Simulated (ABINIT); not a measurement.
System: YSb, space group Fm-3m (No. 225).

The given structure:
```cif
data_structure
_symmetry_space_group_name_H-M 'P 1'
_symmetry_Int_Tables_number 1
_cell_length_a 4.3770
_cell_length_b 4.3770
_cell_length_c 4.3770
_cell_angle_alpha 60.000
_cell_angle_beta 60.000
_cell_angle_gamma 60.000
_cell_volume 59.29
loop_
_atom_site_label
_atom_site_type_symbol
_atom_site_fract_x
_atom_site_fract_y
_atom_site_fract_z
_atom_site_occupancy
Sb1 Sb 0.00000 0.00000 0.00000 1
Y1 Y 0.50000 0.50000 0.50000 1
```

Calculation (ABINIT 10.8.3): plane-wave DFT, no spin polarisation; energies at scaled volumes of the given cell, shape and fractions fixed, counted from the fit's minimum, third-order Birch-Murnaghan fit. Level: HCTH407.

- k mesh: 8×8×8
- occupations: Fermi–Dirac
- smearing width: 0.05 eV
- potentials: JTH PAW PBE v2.0
- wave cutoff: 408.2 eV
- program settings: ecut fine grid 816.342 eV

Describe the result: the energy against volume. The volume takes the values 27.87, 28.46, 29.05, 29.65, 30.24, 30.83, 31.43 Å³/atom.

A third-order Birch–Murnaghan fit gives V0 = 30.63 Å³/atom, B0 = 52.7 GPa and B′ = 4.3. The energy is 48.20 meV/atom at volume 27.87 Å³/atom and 3.24 meV/atom at 31.43 Å³/atom; the lowest computed point is at volume 30.83 Å³/atom (0.20 meV/atom), and no other minimum shows.

```csv
volume (Å³/atom),energy (meV/atom)
27.87,48.20
28.46,28.98
29.05,14.33
29.65,5.45
30.24,0.96
30.83,0.20
31.43,3.24
```

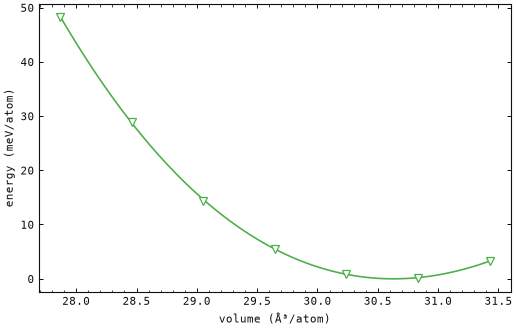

Note: pressures at fixed basis lie under the slope of the energies; the cutoff is too low for a sound stress, which is left out.

The HCTH407 equation of state behind this (2 atoms in its input) took 2.7 min of wall time on one thread of Arm Neoverse V2. Launch command: `abinit run.abi > log 2>&1`. The host was shared with other jobs, which can slow a run.
